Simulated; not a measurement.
# Which axis? Three views of Ge₃N₄

Ge₃N₄ in the hexagonal space group P6₃/m; a = 8.129 Å and c = 3.114 Å. This is the relaxed structure, by PBE.

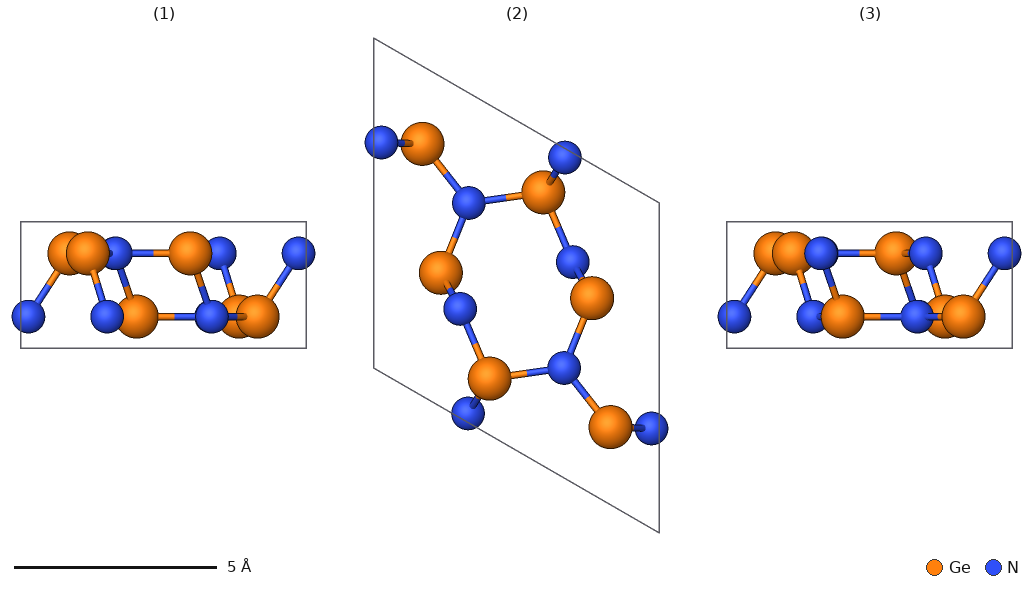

**Which panel looks down c?** Panel (2). Down c the outline of a hexagonal cell is a rhombus with angles of 60° and 120°, 8.13 Å on a side. The other two show rectangles of 7.04 by 3.11 Å, since a and b make an angle of 120° and so one of them is seen foreshortened.

The structure is taken as given: this run doesn't tell whether it is the form that the compound takes at room conditions.

Measured cost: 54 s on 2 threads of Arm Neoverse V2, shared host (cell relaxation, PBE, Ge3N4, 14 atoms, k-mesh 4×4×9, cutoff 420 eV).
